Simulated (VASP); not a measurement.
# Core-hole spectrum of BP

Wanted: the near-edge structure of BP. The cell has space group F-43m. The start is a cell from a database of measured crystal structures.

Calculated with VASP 6.6.1; LDA; plane waves and PAW (P, P, B), in the first sound run; inputs show where later runs differ.

### Step 1. Set-up

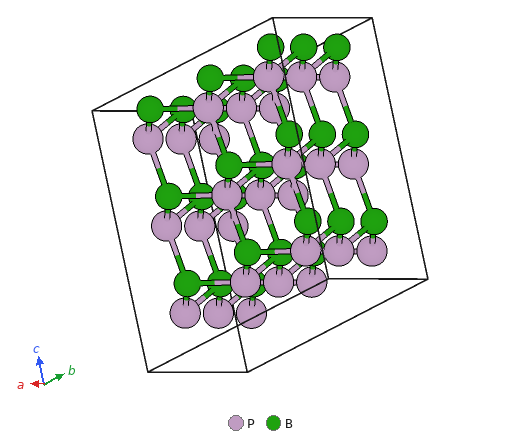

Start, viewed slightly off an axis; phosphorus pink, boron green.

The cell holds 54 atoms: 27 P and 27 B. Its edges and angles: a = 9.627 Å, b = 9.627 Å, c = 9.627 Å, α = 60.0°, β = 60.0°, γ = 60.0°. It derives from BP, repeated 3×3×3. Nearest the centre at fractional (0.250, 0.250, 0.250): P1 at 0.00 Å, B41 at 1.97 Å, B32 at 1.97 Å, B40 at 1.97 Å, B38 at 1.97 Å, P10 at 3.21 Å, P12 at 3.21 Å, P4 at 3.21 Å.

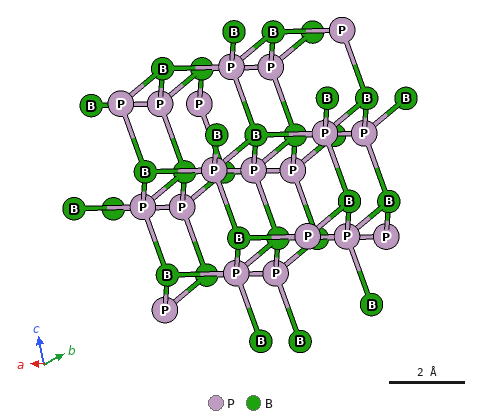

The atoms within 5 Å of the centre.

### Step 2. Supercell without a hole

The cell without a hole gives, with ICORELEVEL = 1, the Kohn-Sham core levels of the initial state. It is a supercell, which puts a hole 9.6 Å from its nearest image.

File INCAR:

```
SYSTEM = BP
PREC = Accurate
ENCUT = 400
EDIFF = 1E-06
NELM = 100
ISMEAR = 0
SIGMA = 0.05
LREAL = Auto
ALGO = Normal
GGA = CA
LWAVE = .FALSE.
LCHARG = .FALSE.
NCORE = 8
ICORELEVEL = 1
```

File POSCAR:

```
BP
1.0
    0.0000000000      6.8070000000      6.8070000000
    6.8070000000      0.0000000000      6.8070000000
    6.8070000000      6.8070000000      0.0000000000
P P B
1 26 27
Direct
    0.2500000000      0.2500000000      0.2500000000
    0.2500000000      0.2500000000      0.5833333333
    0.2500000000      0.2500000000      0.9166666667
    0.2500000000      0.5833333333      0.2500000000
    0.2500000000      0.5833333333      0.5833333333
    0.2500000000      0.5833333333      0.9166666667
    0.2500000000      0.9166666667      0.2500000000
    0.2500000000      0.9166666667      0.5833333333
    0.2500000000      0.9166666667      0.9166666667
    0.5833333333      0.2500000000      0.2500000000
    0.5833333333      0.2500000000      0.5833333333
    0.5833333333      0.2500000000      0.9166666667
    0.5833333333      0.5833333333      0.2500000000
    0.5833333333      0.5833333333      0.5833333333
    0.5833333333      0.5833333333      0.9166666667
    0.5833333333      0.9166666667      0.2500000000
    0.5833333333      0.9166666667      0.5833333333
    0.5833333333      0.9166666667      0.9166666667
    0.9166666667      0.2500000000      0.2500000000
    0.9166666667      0.2500000000      0.5833333333
    0.9166666667      0.2500000000      0.9166666667
    0.9166666667      0.5833333333      0.2500000000
    0.9166666667      0.5833333333      0.5833333333
    0.9166666667      0.5833333333      0.9166666667
    0.9166666667      0.9166666667      0.2500000000
    0.9166666667      0.9166666667      0.5833333333
    0.9166666667      0.9166666667      0.9166666667
    0.0000000000      0.0000000000      0.0000000000
    0.0000000000      0.0000000000      0.3333333333
    0.0000000000      0.0000000000      0.6666666667
    0.0000000000      0.3333333333      0.0000000000
    0.0000000000      0.3333333333      0.3333333333
    0.0000000000      0.3333333333      0.6666666667
    0.0000000000      0.6666666667      0.0000000000
    0.0000000000      0.6666666667      0.3333333333
    0.0000000000      0.6666666667      0.6666666667
    0.3333333333      0.0000000000      0.0000000000
    0.3333333333      0.0000000000      0.3333333333
    0.3333333333      0.0000000000      0.6666666667
    0.3333333333      0.3333333333      0.0000000000
    0.3333333333      0.3333333333      0.3333333333
    0.3333333333      0.3333333333      0.6666666667
    0.3333333333      0.6666666667      0.0000000000
    0.3333333333      0.6666666667      0.3333333333
    0.3333333333      0.6666666667      0.6666666667
    0.6666666667      0.0000000000      0.0000000000
    0.6666666667      0.0000000000      0.3333333333
    0.6666666667      0.0000000000      0.6666666667
    0.6666666667      0.3333333333      0.0000000000
    0.6666666667      0.3333333333      0.3333333333
    0.6666666667      0.3333333333      0.6666666667
    0.6666666667      0.6666666667      0.0000000000
    0.6666666667      0.6666666667      0.3333333333
    0.6666666667      0.6666666667      0.6666666667
```

File KPOINTS:

```
Automatic mesh
0
Gamma
3 3 3
0 0 0
```

PAW data sets: P, P and B (PBE family, release 64).

Launch:

```console
$ mpirun -np 8 vasp_std
```

The log of the run:

```text
[banner, memory and clock lines left out]
running    8 mpi-ranks, on    1 nodes
 distrk:  each k-point on    8 cores,    1 groups
 distr:  one band on    8 cores,    1 groups

 POSCAR found type information on POSCAR P P B
 POSCAR found :  3 types and      54 ions
|                                                                             |
|           W    W    AA    RRRRR   N    N  II  N    N   GGGG   !!!           |
|           W    W   A  A   R    R  NN   N  II  NN   N  G    G  !!!           |
|           W    W  A    A  R    R  N N  N  II  N N  N  G       !!!           |
|           W WW W  AAAAAA  RRRRR   N  N N  II  N  N N  G  GGG   !            |
|           WW  WW  A    A  R   R   N   NN  II  N   NN  G    G                |
|           W    W  A    A  R    R  N    N  II  N    N   GGGG   !!!           |
|                                                                             |
|     For optimal performance we recommend to set                             |
|       NCORE = 2 up to number-of-cores-per-socket                            |
|     NCORE specifies how many cores store one orbital (NPAR=cpu/NCORE).      |
|     This setting can greatly improve the performance of VASP for DFT.       |
|     The default, NCORE=1 might be grossly inefficient on modern             |
|     multi-core architectures or massively parallel machines. Do your        |
|     Unfortunately you need to use the default for GW and RPA                |
|     calculations (for HF NCORE is supported but not extensively tested      |
|     yet).                                                                   |
|                                                                             |

|                                                                             |
|               ----> ADVICE to this user running VASP <----                  |
|                                                                             |
|     You enforced a specific xc type in the INCAR file but a different       |
|     [... a line on the potential file left out ...]
|     I HOPE YOU KNOW WHAT YOU ARE DOING!                                     |
|                                                                             |

 LDA part: xc-table for (Slater(with rela. corr.)+CA(PZ))
 , standard interpolation
 POSCAR, INCAR and KPOINTS ok, starting setup
 FFT: planning ... GRIDC
 FFT: planning ... GRID_SOFT
 FFT: planning ... GRID
 WAVECAR not read
 entering main loop
       N       E                     dE             d eps       ncg     rms          rms(c)
DAV:   1     0.592435841634E+03    0.59244E+03   -0.82611E+04  1088   0.115E+03
DAV:   2    -0.345150746523E+03   -0.93759E+03   -0.89281E+03  1352   0.214E+02
DAV:   3    -0.404428487887E+03   -0.59278E+02   -0.58659E+02  1312   0.531E+01
DAV:   4    -0.405891383909E+03   -0.14629E+01   -0.14541E+01  1312   0.888E+00
DAV:   5    -0.405933959670E+03   -0.42576E-01   -0.42507E-01  1328   0.135E+00    0.320E+01
DAV:   6    -0.388178125673E+03    0.17756E+02   -0.37540E+01  1240   0.112E+01    0.167E+01
DAV:   7    -0.385216653428E+03    0.29615E+01   -0.78138E+00  1376   0.530E+00    0.516E+00
DAV:   8    -0.384961137363E+03    0.25552E+00   -0.82091E-01  1320   0.188E+00    0.101E+00
DAV:   9    -0.384963252528E+03   -0.21152E-02   -0.26322E-02  1272   0.388E-01    0.557E-01
DAV:  10    -0.384962871218E+03    0.38131E-03   -0.45858E-03  1336   0.130E-01    0.990E-02
DAV:  11    -0.384962951891E+03   -0.80673E-04   -0.26363E-04  1336   0.382E-02    0.131E-01
DAV:  12    -0.384962935863E+03    0.16028E-04   -0.31816E-05  1320   0.106E-02    0.490E-02
DAV:  13    -0.384962935226E+03    0.63692E-06   -0.49852E-05  1312   0.123E-02    0.241E-02
DAV:  14    -0.384962934464E+03    0.76208E-06   -0.21510E-06   768   0.355E-03
   1 F= -.38496293E+03 E0= -.38496293E+03  d E =-.156431E-11
```

The job ended after 60 s (8 MPI ranks of AMD EPYC 7R43, shared host; peak memory 1.2 GiB; 7.9 min of CPU time).

Lines that name or quote the potential files are left out of all logs, and their timing lines are given in words.

[end of part 1 of 5]

[Lines on the potential files, build, host, timing and source positions are cut from VASP's logs without a mark.]

[Logs are printed without paths, hosts, clocks, repeated set-up lines and the standing remarks that a program may print on its own settings, such as how far it seeks lower states.]

[Hosts, paths, dates, database ids (printed as entryN), source tags and the programs' standing remarks are cut or masked in the printed files.]
